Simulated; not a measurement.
# Lattice vibrations of Ta along high-symmetry lines

Ta (space group Im3̄m, No. 229), a = 3.320 Å. The plot shows phonons computed with PBE from force constants that density-functional perturbation theory gave on 4 × 4 × 4 wavevectors (a plane-wave cutoff of 680 eV and 12 × 12 × 12 k-points). The density of states is smoothed a little.

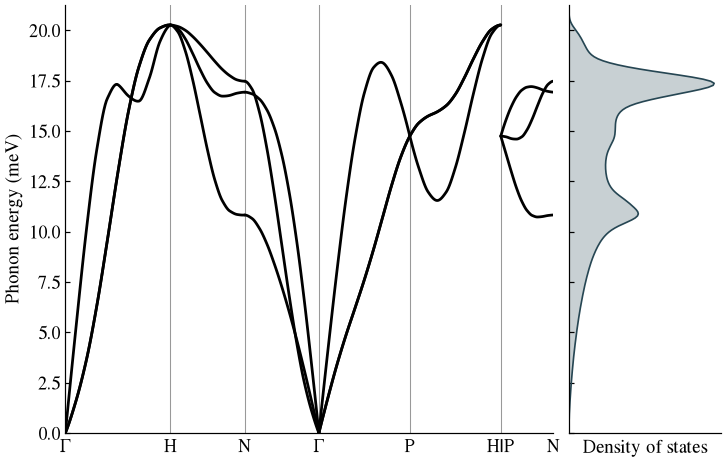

There is one atom in the primitive cell, so all three branches are acoustic. The top of the dispersion is 20.3 meV, reached at H. The density of states peaks near 17.4 meV; half of all modes lie below 14.6 meV. The zero-point energy comes to 20.7 meV per atom.

Cost of the run (DFPT phonons and electron-phonon coupling, PBE, Ta, 1 atom, k-mesh 12×12×12, cutoff 680.3 eV, q-mesh 4×4×4): 2.2 min of wall time on 4 threads of Arm Neoverse V1, shared host.
